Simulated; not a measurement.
# Collinear magnetic orders of hypothetical RbCrBr3

Aim: find out whether hypothetical RbCrBr3 carries moments, and which collinear order costs least.

Main program and level: unnamed code; r²SCAN with U = 1.4 eV on Cr d; plane-wave spin-polarised DFT, collinear, default PAW files, relaxation of atoms and cell.

### Step 1. The structure

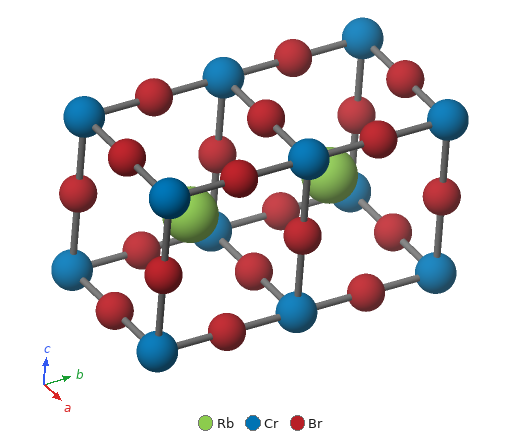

The starting structure, seen from a free direction (rubidium green, chromium blue, bromine red). 1×2×1 cells are drawn. Some periodic images of atoms are drawn too.

### Step 2. Coarse relaxation

Cell and atoms are relaxed together, until forces and stress fall under their thresholds.

Contents of input.yaml:

```yaml
crystal:
  lattice:
    - [4.565044, 0.0, 0.0]
    - [0.0, 4.565044, 0.0]
    - [0.0, 0.0, 5.130462]
  atoms:
    - { symbol: Rb, position: [0.5, 0.5, 0.5] }
    - { symbol: Cr, position: [0.0, 0.0, 0.0], spin: 3.0 }
    - { symbol: Br, position: [0.0, 0.0, 0.5] }
    - { symbol: Br, position: [0.0, 0.5, 0.0] }
    - { symbol: Br, position: [0.5, 0.0, 0.0] }
magnetization:
  spin_polarized: true
kpoints:
  mp_grid: { grid: [4, 4, 4] }
hamiltonian:
  xc: r2scan
  hubbard: { sites: [{ species: Cr, l: d, u_eff: 1.4 }] }
scf:
  occupations: { method: fermi_dirac, width: 0.02 }
  lower_state_search: "off"
relax:
  adjacent_minimum: "off"
  f_tol: 0.05
  max_steps: 40
  cell: { stress_tol: 0.5 }
```

Run with:

```bash
> dft run input.yaml --threads 2 --pin off --max-ram 5120MiB --backend cpu --events-out ev --progress --plain --runs-dir out
```

Numbers of over 12 decimals in the logs are rounded to 6 here.

What it wrote:

```text
Rb: projections on atomic orbitals take those of the free atom [Ar 3d10] 4s2 4p6 5s1, of charge +0.00 (hamiltonian.pseudopotentials.projection_atoms); the dataset's partial waves leave at most 2.5e-6 of an orbital's norm unspanned inside its sphere
Cr: projections on atomic orbitals take those of the free atom [Ne] 3s2 3p6 3d5 4s1, of charge +0.00 (hamiltonian.pseudopotentials.projection_atoms); the dataset's partial waves leave at most 7.0e-7 of an orbital's norm unspanned inside its sphere
Br: projections on atomic orbitals take those of the free atom [Ar 3d10] 4s2 4p5, of charge +0.00 (hamiltonian.pseudopotentials.projection_atoms); the dataset's partial waves leave at most 2.8e-6 of an orbital's norm unspanned inside its sphere
Engine: dft, aarch64-unknown-linux-gnu
Pseudopotentials: kind: paw
Pseudopotential: Rb, paw, valence charge 9, recommended cutoff 500 eV (meta_gga), Rb.paw
Pseudopotential: Cr, paw, valence charge 14, recommended cutoff 500 eV (meta_gga), Cr.paw
Pseudopotential: Br, paw, valence charge 7, recommended cutoff 500 eV (meta_gga), Br.paw
Functional definition: r2SCAN
  parameter k0 = 0.174
  parameter k1 = 0.065
  parameter a1 = 4.9479
  exchange = r2scan_x(k0 = k0, k1 = k1, a1 = a1)
  correlation = r2scan_c
Crystal: 5 atoms, lattice volume = 106.917 Å³
Basis set: ecut = 500 eV, 2743 PW (Γ), exchange–correlation on 144×144×160 points (64 copies of the dense FFT grid, shifted against one another)
Bands: 29, of which v1, the nominal top of the filled ones, is band 22 counted from 1 (21 counted from 0)
Symmetry: 16 space group operations
Space group: P4/mmm (ITA 123), of the structure as read, at distance tolerance 4.7e-5 Å
Magnetic group: BNS 123.339 (UNI 999), of the structure as read, at distance tolerance 4.7e-5 Å
k-points: 18 of 64
Non-local potential: Rb, projectors of the file, l = 0: 3, l = 1: 2, l = 2: 2
Non-local potential: Cr, projectors of the file, l = 0: 3, l = 1: 2, l = 2: 3, l = 3: 1
Non-local potential: Br, projectors of the file, l = 0: 2, l = 1: 2, l = 2: 2
PAW form: soft (Blöchl's): semilocal exchange-correlation on the pseudo side does not see the compensation charge
PAW frozen core: Rb, regenerated for the run's functional (the file was generated under x = pbe(κ = 0.804, μ = 0.219515), c = pbe(β = 0.066725))
PAW frozen core: Cr, regenerated for the run's functional (the file was generated under x = pbe(κ = 0.804, μ = 0.219515), c = pbe(β = 0.066725))
PAW frozen core: Br, regenerated for the run's functional (the file was generated under x = pbe(κ = 0.804, μ = 0.219515), c = pbe(β = 0.066725))
PAW one-centre angular grid: Rb, 302 points (default); XC on 160 Gauss nodes
PAW one-centre angular grid: Cr, 590 points (default); XC on 160 Gauss nodes
PAW one-centre angular grid: Br, 302 points (default); XC on 160 Gauss nodes
Initial density: superposition of atomic densities (chi_scale 0.1, normalization cell, long waves kept (reshape's long-wave potential 0.00 eV rms))
Starting moments: Σ|m| = 3 μB on 1 of 5 sites
Initial wavefunctions: pseudopotential atomic-orbital guess
Functional: x = r2scan, c = r2scan; τ floored in thin density (d = 2e-4 eV/Å³)
SCF iter   1: F=-15041.912165 eV  HF=-15043.243267 eV  |F-HF|=1.33e0  |Δ(HF+E_count)|=         —  Δρ=5.66e-2 (↑5.66e-2 ↓2.78e-2)  dr2=2.42e0  dr2_τ=6.01e-2  dr2_m=1.52e0  M=4.000 μB ∫|m|=4.109 μB  β_m=0.30  ethr=3.10e-3  ⟨swp⟩=8.6  Hψ=5455  notcnv=0
preconditioner: auto → Resta (q_TF=auto, 2.353 Å⁻¹)  ε∞=4.1  [insulator: Δε(μ)=0.253 eV  Ē_g=11.902 eV  σ=0.020 eV  W_gap=0.88  n_scr=26 (ndim 8)  ℏωp=20.9 eV  f_vac=0.000  D(μ)=0.69/eV (n_scr^D=0)  ε∞_Penn≈4.1]
spin=Collinear: Resta preconditioning applied to the charge; magnetization (m = ρ↑ − ρ↓) channel mixes plain (no charge-response kernel on spin).
[...]
relax step   4: F+E_penalty+E_count = -15045.77001153 eV  Δ(F+E_penalty+E_count) = -1.629e-1 eV  max|allowed force component| = 1.132e-29 eV/Å  Δτ_max = 0.0000 Å  P = +1.059 GPa  Ω = 144.925 Å³  energy of the carried Pulay correction = -1.060e-2 eV  (8 SCF iters, dr2 threshold 5.00e-7 eV, accepted)
[...]
relax step   6: F+E_penalty+E_count = -15045.80975785 eV  Δ(F+E_penalty+E_count) = -1.108e-2 eV  max|allowed force component| = 4.181e-30 eV/Å  Δτ_max = 0.0000 Å  P = -0.007 GPa  Ω = 148.809 Å³  stress off target by 7.69e-2 GPa  SCF on the basis re-selected at this cell (its energy is not comparable with the rows above)  (7 SCF iters)
basis re-selected at this cell: Δ(F+E_penalty+E_count) = -1.108e-2 eV, ΔP = +0.003 GPa vs the last step (what re-selecting the basis moved, of the pressure what is left beyond the Pulay correction that the steps carried, after the strain that the cell walked since its last selection, with what the two solves' SCF thresholds leave and, on support functions, any second-order correction that the steps lacked; it is no measure of the basis error at this ecutwfc). The dense FFT grid was sized anew with the basis: this SCF ran on 40×40×40 points, the steps before it on 36×36×40, so part of this shift can come from that change (see relax.cell in the input reference). [rest of the remark cut]
SCF converged after 7 iterations
Stability not checked: this state was not tested for a lower state beside it, because the mixer in use, unlike msr1, does not test its closes by its own steps (another_mixer; see scf.mixing.algorithm and scf.lower_state_search)
Magnetization: 4.0000 μB (24.0000 up, 20.0000 down)
Absolute magnetization: 4.3450 μB (∫|ρ↑−ρ↓|, with the PAW one-centre terms)
Spin contamination: 0.0838 ħ² per cell (⟨S²⟩ above its minimum at these occupations)
Per-site moments (μB) at R_I (Å): [(0.00185579, 1.535496), (3.711003, 1.085760), (-0.027155, 1.107497), (-0.040562, 1.085760), (-0.040562, 1.085760)]
Free energy (F): -15045.809758 eV
Harris-Foulkes:  -15045.809758 eV  (|F-HF|=1.47e-8)
Internal energy: -15045.808574 eV  (E = F + TS)
E sigma→0 (E₀):  -15045.809166 eV
Entropy (-TS):   -0.001184 eV (-0.237 meV/atom)
Fermi energy:    4.985250 eV
--- Per-component energies (eV) ---
  E_band       = -475.244007
  E_kinetic    = 938.153494
  E_local      = -3635.105026  (includes V_loc(G=0)·N_el)
  E_nonlocal   = 469.488877
  E_hartree    = 1367.700944
  E_xc         = -1013.601666
  E_vxc        = -692.750960  (∫ρ·V_xc dr)
  E_hubbard    = 0.519496  (on-site DFT+U / exact-exchange correction)
  E_vhub       = -2.222772  (the Hubbard potential's part of the band-sum identity)
  E_paw        = -10654.790747  (= ΣΔE_a)
  E_vpaw       = -326.274740  (= ΣTr[D̂ρ^β])
  E_aug_tail   = 0.000233  (compensation charges beyond the density's cutoff)
  E_vtau       = 38.064159  (kinetic-family band-sum trace: ∫τ·v_τ [+ j·A + Jᵃ·Aᵃ] dr)
  E_ewald      = -2517.280343
  E_core_change = -0.893836  (= ΣΔE_core)
  E_smearing   = -0.001184  (= −TS)
  E_closure    = 0.000000  (closes the sum)
  Σ components = -15045.809758   (vs F -15045.809758, Δ=0.00e0)
--- Forces (eV/Å), atoms counted from 1 ---
  atom   1  Rb     0.00000000     0.00000000     0.00000000
  atom   2  Cr    -0.00000000    -0.00000000     0.00000000
  atom   3  Br     0.00000000    -0.00000000     0.00000000
  atom   4  Br     0.00000000    -0.00000000     0.00000000
  atom   5  Br    -0.00000000     0.00000000     0.00000000
  max |Σ_I F_I| component: 2.76e-30 eV/Å
--- Stress (GPa, compression-positive) ---
       -0.048491       0.000000       0.000000
        0.000000      -0.048491       0.000000
        0.000000       0.000000       0.076943
  P = ⅓ Tr σ = -0.0067 GPa (-0.067 kbar)
Occupation matrices written to <dir>
--- Relaxed structure (5 steps of the walk, 5 accepted, 1 SCFs on fresh bases) ---
  F+E_penalty+E_count = -15045.80975785 eV   max|allowed force component| = 4.181e-30 eV/Å   (the final SCF, on the basis selected at the relaxed cell)
  cell:  # Å, volume = 148.8086 Å³
    - [5.264289, 0, 0.0]
    - [0, 5.264289, 0.0]
    - [0.0, 0.0, 5.369684]
  atoms:
    - { symbol: Rb, position: [0.500000, 0.500000, 0.500000] }
    - { symbol: Cr, position: [0, 0, 0.0] }
    - { symbol: Br, position: [0, 0, 0.500000] }
    - { symbol: Br, position: [0, 0.500000, 0.0] }
    - { symbol: Br, position: [0.500000, 0, 0.0] }
```

The job ended after 64 s (2 threads of Arm Neoverse V2, shared host; peak memory 0.86 GiB).

Step by step:

| step | energy less that of the first step (eV) | largest force component (eV/Å) | pressure (GPa) | volume (Å³) |
| --- | --- | --- | --- | --- |
| 1 | 0.0000 | 0.0000 | 24.56 | 106.92 |
| 2 | -1.6220 | 0.0000 | 11.63 | 120.84 |
| 3 | -2.3646 | 0.0000 | 4.00 | 135.72 |
| 4 | -2.5275 | 0.0000 | 1.06 | 144.93 |
| 5 | -2.5562 | 0.0000 | -0.01 | 148.81 |
| 6* | -2.5673 | 0.0000 | -0.01 | 148.81 |

Relaxation steps marked * repeat the geometry before them on a plane-wave basis chosen anew for their cell, so energy and pressure can jump there.

The run keeps the 16 symmetry operations that it works with, so distortions that break them were not tested.

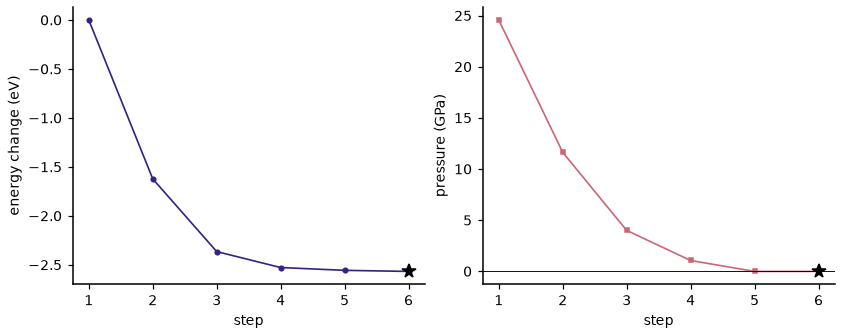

Energy and pressure along the relaxation. Stars mark steps on a basis chosen anew.

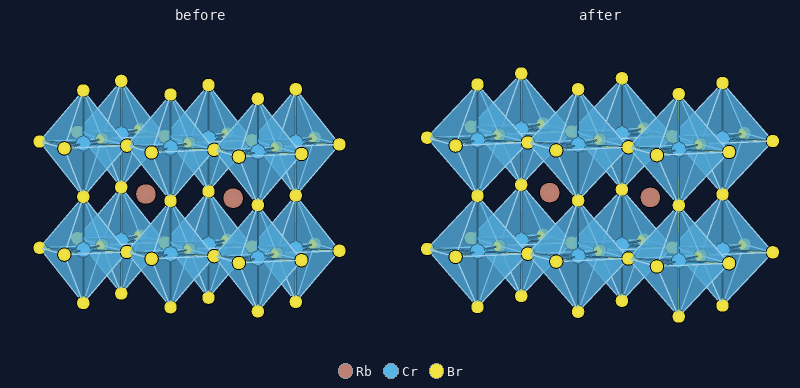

Before and after, at one scale.

| cell as run | before | after | change |
| --- | --- | --- | --- |
| a (Å) | 4.565 | 5.264 | +15.3 % |
| b (Å) | 4.565 | 5.264 | +15.3 % |
| c (Å) | 5.130 | 5.370 | +4.7 % |
| volume (Å³/atom) | 21.38 | 29.76 | +39.2 % |

The relaxed structure:

```cif
data_structure
_symmetry_space_group_name_H-M 'P 1'
_symmetry_Int_Tables_number 1
_cell_length_a 5.2643
_cell_length_b 5.2643
_cell_length_c 5.3697
_cell_angle_alpha 90.000
_cell_angle_beta 90.000
_cell_angle_gamma 90.000
_cell_volume 148.81
loop_
_atom_site_label
_atom_site_type_symbol
_atom_site_fract_x
_atom_site_fract_y
_atom_site_fract_z
_atom_site_occupancy
Rb1 Rb 0.50000 0.50000 0.50000 1
Cr2 Cr 0.00000 0.00000 0.00000 1
Br3 Br 0.00000 0.00000 0.50000 1
Br4 Br 0.00000 0.50000 0.00000 1
Br5 Br 0.50000 0.00000 0.00000 1
```

The relaxation ends with a pressure of -0.01 GPa.

### Step 3. Relaxing the structure

This relaxation starts from the cell in which the run before ended, with a plane-wave basis chosen for that cell.

input.yaml, the sections that differ from step 2:

```yaml
crystal:
  lattice:
    - [5.2642887, 0.0, 0.0]
    - [0.0, 5.2642887, 0.0]
    - [0.0, 0.0, 5.36968388]
  atoms:
    - { symbol: Rb, position: [0.5, 0.5, 0.5] }
    - { symbol: Cr, position: [0.0, 0.0, 0.0], spin: 3.0 }
    - { symbol: Br, position: [0.0, 0.0, 0.5] }
    - { symbol: Br, position: [0.0, 0.5, 0.0] }
    - { symbol: Br, position: [0.5, 0.0, 0.0] }
relax:
  adjacent_minimum: "off"
  f_tol: 0.01
  max_steps: 60
  cell: {}
# magnetization, kpoints, hamiltonian, scf: as in step 2
```

What it wrote:

```text
[...]
Crystal: 5 atoms, lattice volume = 148.809 Å³
Basis set: ecut = 500 eV, 3807 PW (Γ), exchange–correlation on 160×160×160 points (64 copies of the dense FFT grid, shifted against one another)
Bands: 29, of which v1, the nominal top of the filled ones, is band 22 counted from 1 (21 counted from 0)
Symmetry: 16 space group operations
[...]
k-points: 18 of 64
[...]
Starting moments: Σ|m| = 3 μB on 1 of 5 sites
[...]
SCF iter   1: F=-15044.622678 eV  HF=-15045.698727 eV  |F-HF|=1.08e0  |Δ(HF+E_count)|=         —  Δρ=5.26e-2 (↑5.26e-2 ↓2.98e-2)  dr2=2.33e0  dr2_τ=7.15e-2  dr2_m=2.09e0  M=4.000 μB ∫|m|=4.310 μB  β_m=0.30  ethr=3.10e-3  ⟨swp⟩=9.4  Hψ=5379  notcnv=0
[...]
spin=Collinear: Kerker preconditioning applied to the charge; magnetization (m = ρ↑ − ρ↓) channel mixes plain (no charge-response kernel on spin).
SCF iter   2: F=-15045.402458 eV  HF=-15045.790922 eV  |F-HF|=3.88e-1  |Δ(HF+E_count)|=   9.22e-2  Δρ=3.09e-2 (↑3.09e-2 ↓2.36e-2)  dr2=1.03e0  dr2_τ=1.82e-2  dr2_m=8.98e-1  M=4.000 μB ∫|m|=4.272 μB  β_m=1.20  ethr=3.10e-3  ⟨swp⟩=2.9  Hψ=1730  notcnv=0  defer=84
[...]
SCF iter  14: F=-15045.809758 eV  HF=-15045.809758 eV  |F-HF|=4.35e-9  |Δ(HF+E_count)|=   7.16e-8  Δρ=1.19e-6 (↑1.19e-6 ↓7.24e-7)  dr2=3.89e-9  dr2_τ=1.01e-10  dr2_m=6.51e-10  M=4.000 μB ∫|m|=4.351 μB  ethr=1.86e-10  ⟨swp⟩=3.9  Hψ=3008  notcnv=0
SCF 1 converged in 14 iterations: F = -15045.809758 eV  dr2 = 3.89e-9
[...]
relax step   1: F+E_penalty+E_count = -15045.80975785 eV  Δ(F+E_penalty+E_count) = +0.000e0 eV  max|allowed force component| = 2.682e-30 eV/Å  Δτ_max = 0.0000 Å  P = -0.007 GPa  Ω = 148.809 Å³  (14 SCF iters, dr2 threshold 1.00e-7 eV, accepted)
[...]
relax step   2: F+E_penalty+E_count = -15045.80984474 eV  Δ(F+E_penalty+E_count) = -8.689e-5 eV  max|allowed force component| = 2.229e-30 eV/Å  Δτ_max = 0.0000 Å  P = +0.001 GPa  Ω = 148.781 Å³  energy of the carried Pulay correction = +5.320e-6 eV  (6 SCF iters, dr2 threshold 1.48e-8 eV, accepted)
[...]
relax step   4: F+E_penalty+E_count = -15045.80989676 eV  Δ(F+E_penalty+E_count) = -1.196e-5 eV  max|allowed force component| = 3.550e-31 eV/Å  Δτ_max = 0.0000 Å  P = -0.003 GPa  Ω = 148.821 Å³  stress off target by 3.66e-3 GPa  SCF on the basis re-selected at this cell (its energy is not comparable with the rows above)  (6 SCF iters)
[...]
SCF converged after 6 iterations
[...]
Magnetization: 4.0000 μB (24.0000 up, 20.0000 down)
Absolute magnetization: 4.3444 μB (∫|ρ↑−ρ↓|, with the PAW one-centre terms)
[...]
Per-site moments (μB) at R_I (Å): [(0.0018417, 1.533839), (3.709048, 1.084588), (-0.027349, 1.109985), (-0.040349, 1.084588), (-0.040349, 1.084588)]
Free energy (F): -15045.809897 eV
[...]
Internal energy: -15045.808770 eV  (E = F + TS)
E sigma→0 (E₀):  -15045.809333 eV
Entropy (-TS):   -0.001127 eV (-0.225 meV/atom)
Fermi energy:    4.977150 eV
[...]
--- Stress (GPa, compression-positive) ---
       -0.003660       0.000000       0.000000
        0.000000      -0.003660       0.000000
        0.000000       0.000000      -0.002641
  P = ⅓ Tr σ = -0.0033 GPa (-0.033 kbar)
Occupation matrices written to <dir>
--- Relaxed structure (3 steps of the walk, 3 accepted, 1 SCFs on fresh bases) ---
[...]
cell:  # Å, volume = 148.8213 Å³
    - [5.258608, 0, 0.0]
    - [0, 5.258608, 0.0]
    - [0.0, 0.0, 5.381747]
  atoms:
    - { symbol: Rb, position: [0.5, 0.5, 0.5] }
    - { symbol: Cr, position: [0, 0, 0.0] }
    - { symbol: Br, position: [0, 0, 0.5] }
    - { symbol: Br, position: [0, 0.5, 0.0] }
    - { symbol: Br, position: [0.5, 0, 0.0] }
```

Wall time 48 s (2 threads); peak memory 0.86 GiB; 93 s of CPU time.

The steps of the relaxation:

| step | energy less that of the first step (eV) | largest force component (eV/Å) | pressure (GPa) | volume (Å³) |
| --- | --- | --- | --- | --- |
| 1 | 0.0000 | 0.0000 | -0.01 | 148.81 |
| 2 | -0.0001 | 0.0000 | 0.00 | 148.78 |
| 3 | -0.0001 | 0.0000 | 0.00 | 148.82 |
| 4* | -0.0001 | 0.0000 | 0.00 | 148.82 |

Relaxation steps marked * repeat the geometry before them on a plane-wave basis chosen anew for their cell, so energy and pressure can jump there.

Forces are held to the 16 operations that the run works with; a distortion that breaks them can't arise in this run.

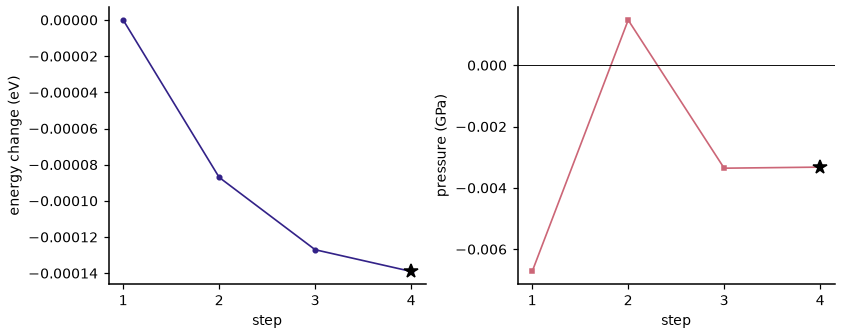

Energy and pressure along the relaxation. Stars mark steps on a basis chosen anew.

| conventional cell, symmetrised | before | after | change |
| --- | --- | --- | --- |
| a (Å) | 5.264 | 5.259 | -0.1 % |
| b (Å) | 5.264 | 5.259 | -0.1 % |
| c (Å) | 5.370 | 5.382 | +0.2 % |
| volume (Å³/atom) | 29.76 | 29.76 | +0.0 % |

The relaxed structure:

```xyz
5
Lattice="5.2586 0.0000 0.0000 0.0000 5.2586 0.0000 0.0000 0.0000 5.3817" Properties=species:S:1:pos:R:3 pbc="T T T"
Rb    2.6293    2.6293    2.6909
Cr    0.0000    0.0000    0.0000
Br    0.0000    0.0000    2.6909
Br    0.0000    2.6293    0.0000
Br    2.6293    0.0000    0.0000
```

### Step 4. Order 1, typed as ferro +

The first start has every moment pointing the same way.

input.yaml, the sections that differ from step 3:

```yaml
crystal:
  lattice:
    - [5.25860831, 0.0, 0.0]
    - [0.0, 5.25860831, 0.0]
    - [0.0, 0.0, 5.38174749]
  atoms:
    - { symbol: Rb, position: [0.5, 0.5, 0.5] }
    - { symbol: Cr, position: [0.0, 0.0, 0.0], spin: 3.0 }
    - { symbol: Br, position: [0.0, 0.0, 0.5] }
    - { symbol: Br, position: [0.0, 0.5, 0.0] }
    - { symbol: Br, position: [0.5, 0.0, 0.0] }
scf:
  occupations: { method: fermi_dirac, width: 0.02 }
checkpoint:
  write: ground.run
  compress: false
  write_wavefunctions: false
  write_every: 100000
# magnetization, kpoints, hamiltonian: as in step 3
# relax: removed
```

What it wrote:

```text
[...]
Crystal: 5 atoms, lattice volume = 148.821 Å³
Basis set: ecut = 500 eV, 3807 PW (Γ), exchange–correlation on 160×160×160 points (64 copies of the dense FFT grid, shifted against one another)
Bands: 29, of which v1, the nominal top of the filled ones, is band 22 counted from 1 (21 counted from 0)
Symmetry: 16 space group operations
[...]
k-points: 18 of 64
[...]
Starting moments: Σ|m| = 3 μB on 1 of 5 sites
[...]
SCF iter   1: F=—  HF=-15045.379503 eV  |F-HF|=—  |Δ(HF+E_count)|=         —  Δρ=3.97e-2 (↑3.97e-2 ↓1.92e-2)  dr2=2.56e0  dr2_τ=4.67e-2  dr2_m=8.62e-1  M=4.000 μB ∫|m|=4.300 μB  β_m=1.00  ethr=3.10e-3  ⟨swp⟩=9.6  Hψ=5268  notcnv=0
[...]
SCF iter   7: F=—  HF=-15045.787910 eV  |F-HF|=—  |Δ(HF+E_count)|=   2.17e-2  Δρ=2.71e-4 (↑2.71e-4 ↓1.61e-4)  dr2=1.24e-4  dr2_τ=5.99e-6  dr2_m=1.90e-5  M=4.000 μB ∫|m|=4.356 μB  β_m=1.20  ethr=1.30e-6  ⟨swp⟩=2.0  Hψ=1970  notcnv=0  defer=76
[...]
spin-set hold released at iteration 7 (site moments contracting): the magnetisation degrees of freedom join the quasi-Newton model from the next iteration; the mixer history was flushed
SCF iter   8: F=—  HF=-15045.798410 eV  |F-HF|=—  |Δ(HF+E_count)|=   1.05e-2  Δρ=2.66e-4 (↑2.66e-4 ↓1.47e-4)  dr2=1.08e-4  dr2_τ=2.40e-6  dr2_m=1.26e-5  M=4.000 μB ∫|m|=4.356 μB  β_m=1.20  ethr=2.83e-7  ⟨swp⟩=2.0  Hψ=1879  notcnv=0  defer=76  κ⁻¹=1.0e0(r=1)
[...]
SCF iter  14: F=-15045.809897 eV  HF=-15045.809897 eV  |F-HF|=9.67e-9  |Δ(HF+E_count)|=   1.96e-7  Δρ=2.97e-6 (↑2.93e-6 ↓2.97e-6)  dr2=6.02e-8  dr2_τ=1.40e-9  dr2_m=2.58e-10  M=4.000 μB ∫|m|=4.351 μB  ethr=2.27e-10  ⟨swp⟩=1.1  Hψ=2838  notcnv=0
SCF 1 converged in 14 iterations: F = -15045.809897 eV  dr2 = 6.02e-8
[...]
this state was not tested for a lower state beside it, because the mixer in use, unlike msr1, does not test its closes by its own steps (another_mixer; see scf.mixing.algorithm and scf.lower_state_search)
SCF converged after 14 iterations
Magnetization: 4.0000 μB (24.0000 up, 20.0000 down)
Absolute magnetization: 4.3444 μB (∫|ρ↑−ρ↓|, with the PAW one-centre terms)
[...]
Per-site moments (μB) at R_I (Å): [(0.00184176, 1.533839), (3.709047, 1.084588), (-0.027350, 1.109985), (-0.040349, 1.084588), (-0.040349, 1.084588)]
Free energy (F): -15045.809897 eV
[...]
Internal energy: -15045.808770 eV  (E = F + TS)
E sigma→0 (E₀):  -15045.809333 eV
Entropy (-TS):   -0.001127 eV (-0.225 meV/atom)
Fermi energy:    4.977124 eV
[...]
Occupation matrices written to <dir>
```

Run time: 14 s. Hardware: 2 threads; peak memory 0.77 GiB.

Site moment by atom:

| atom | site moment (μB) |
| --- | --- |
| Rb1 | 0.00 |
| Cr2 | 3.71 |
| Br3 | -0.03 |
| Br4 | -0.04 |
| Br5 | -0.04 |

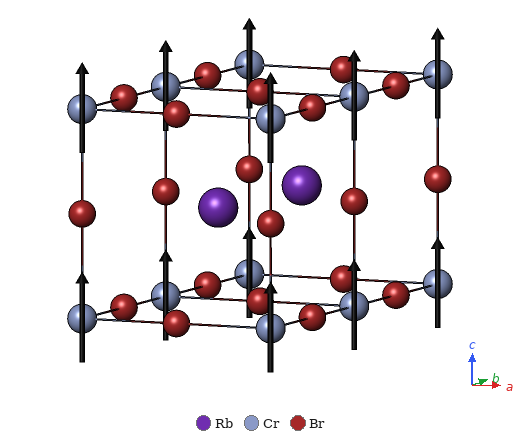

Site moment as arrows, the longest 3.71 μB. Up and down stand for the sign. Arrows give size and sign along the axis of quantisation, drawn up and down the page. 1×2×1 cells are drawn. Some periodic images of atoms are drawn too.

The run ends ferromagnetic, with moments up to 3.71 μB.

(Continued in part 2 of 2.)

[Logs and program files are shortened in this print: banners, set-up blocks, solver, clock and traceback lines can be left out without a mark of their own.]

[Logs are printed without paths, hosts, clocks, repeated set-up lines and the standing remarks that a program may print on its own settings, such as how far it seeks lower states.]

[Hosts, paths, dates, database ids (printed as entryN), source tags and the programs' standing remarks are cut or masked in the printed files.]

[Where a cell is said to come from a database of computed structures, the database is the Materials Project.]
